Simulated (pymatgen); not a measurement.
# X-ray and neutron powder patterns of LiAg

LiAg in the cubic space group Pm3̄m, a = 3.168 Å. The two patterns below are simulations from the same structure, for Cu Kα radiation (1.5418 Å) and neutrons of 1.225 Å (without magnetic scattering). The axis Q = 4π sin θ/λ doesn’t depend on the wavelength, so lines of the same planes stand at the same place.

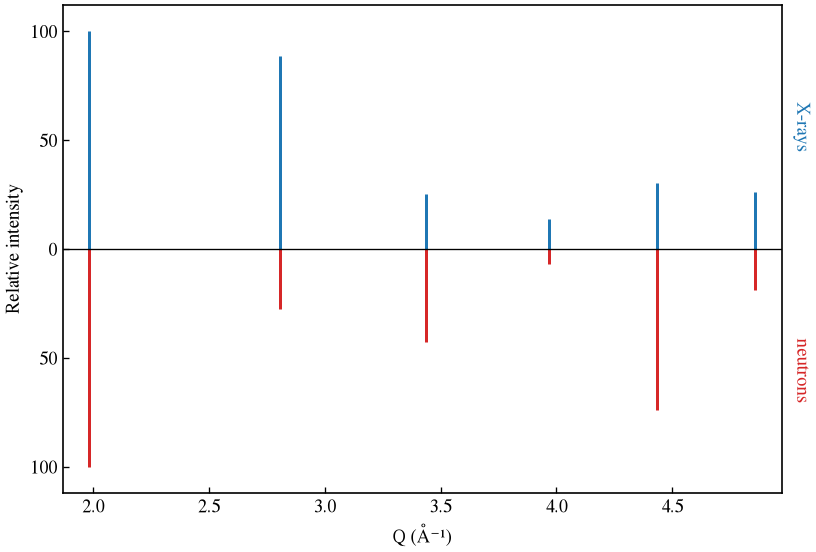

(100), at d = 3.168 Å, is the strongest line with both in the range shown. (210) goes from 30 % with X-rays to 74 % with neutrons. (110) goes from 88 % with X-rays to 27 % with neutrons. X-rays scatter from electrons, so Ag with 47 of them outweighs Li with 3, and the atoms' scattering falls off towards high Q. Neutrons scatter from nuclei, without such a fall-off, and with scattering lengths that have nothing to do with the number of electrons: 5.9 fm for Ag and −1.9 fm for Li. The negative sign of Li means a phase opposite to that of the other nuclei. The X-ray pattern was computed with B factors of 0.3 to 0.7 Å², the neutron pattern with B factors of 0.6 to 1.5 Å². Both patterns are scaled to their strongest line in the range shown; lines under about 1 % are missing.

What the underlying runs cost (pymatgen, LiAg), all on 1 thread of Arm Neoverse N1, shared host:

| run | wall time |
| --- | --- |
| X-ray powder pattern | 2.2 s |
| neutron powder pattern | 2.5 s |
